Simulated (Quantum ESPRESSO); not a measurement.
# Bands of SrAlGeH along high-symmetry lines

SrAlGeH, trigonal, space group P3m1 (No. 156), with a = 4.266 Å and c = 4.967 Å. The bands below were calculated in Quantum ESPRESSO with the LDA functional (a plane-wave cutoff of 952 eV). Dots are the computed points. Zero is the top of the valence band.

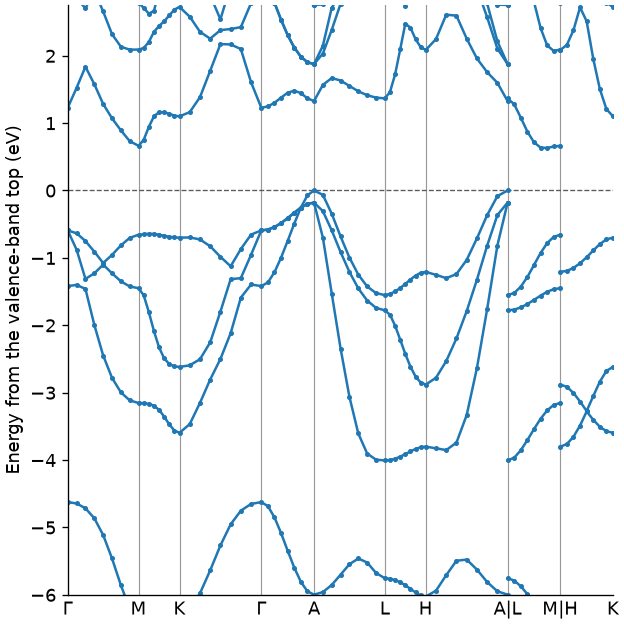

Along this path the valence-band top lies at A and the conduction-band bottom between M and L (about 25 % of the way from M). The gap between them is 0.63 eV and indirect; the smallest vertical gap is 1.32 eV, at M. The top valence bands (3 of them) reach down to −4.0 eV. LDA as a rule gives too small a gap, so the measured one is probably larger. Spin–orbit coupling isn't included. The structure is taken as given: this run doesn't tell whether it is the form that the compound takes at room conditions.

Wall times in the study that this comes from, which may hold more runs than are used here (Quantum ESPRESSO's pw.x, LDA, SrAlGeH, 4 atoms, cutoff 70 Ry), all on 4 MPI ranks of Arm Neoverse V2, shared host:

| run | k-mesh | wall time |
| --- | --- | --- |
| SCF | 6×6×4 | 11 s |
| bands at fixed density | – | 12 s |

Each time is that of one step. Some steps read the files of earlier runs, which need not all be listed here.

[This study's Quantum ESPRESSO runs used version 7.5.]
